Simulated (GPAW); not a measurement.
# Bands of AlGaP₂ along high-symmetry lines

AlGaP₂ in the tetragonal space group P4̄m2, with a = 3.865 Å and c = 5.456 Å. The bands below were computed with LDA in GPAW (a plane-wave cutoff of 450 eV). Dots are the computed points. Zero is the top of the valence band.

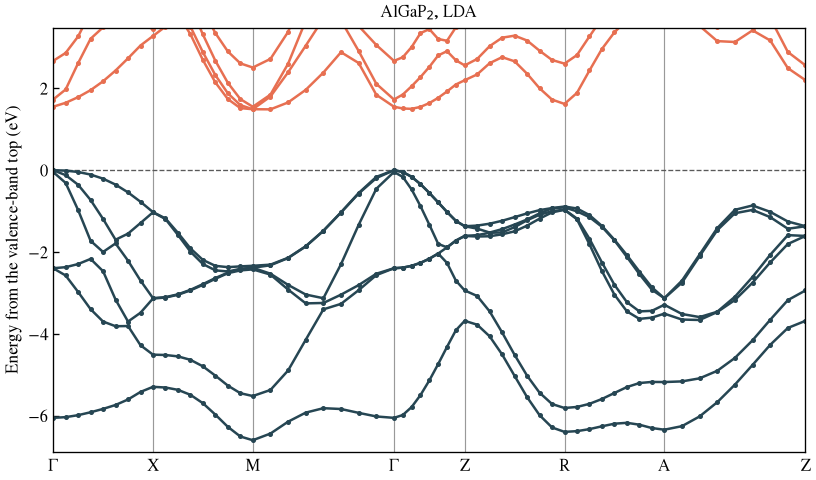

## Read from the plot

1. Where on the path does the valence band peak?
2. Where is the bottom of the conduction band?
3. Is the gap on this path direct, and how large is it?

## Answers

1. At Γ.
2. Between M and Γ (about 12 % of the way from M). Another minimum, between Γ and Z (about 25 % of the way from Γ), lies only 12 meV higher.
3. Indirect, 1.49 eV; the smallest vertical gap is 1.55 eV.

Gaps from LDA tend to fall short of measured ones, often by a third or more. The run says nothing on whether this crystal structure is the stable one.

Wall times in the study that this comes from, which may hold more runs than are used here (GPAW, LDA, AlGaP2, 4 atoms, cutoff 450 eV), all on 4 MPI ranks of Arm Neoverse V1, shared host:

| run | k-mesh | wall time |
| --- | --- | --- |
| SCF | 6×6×4 | 6 s |
| bands | – | 10 s |

Each time is that of one step. Some steps read the files of earlier runs, which need not all be listed here.
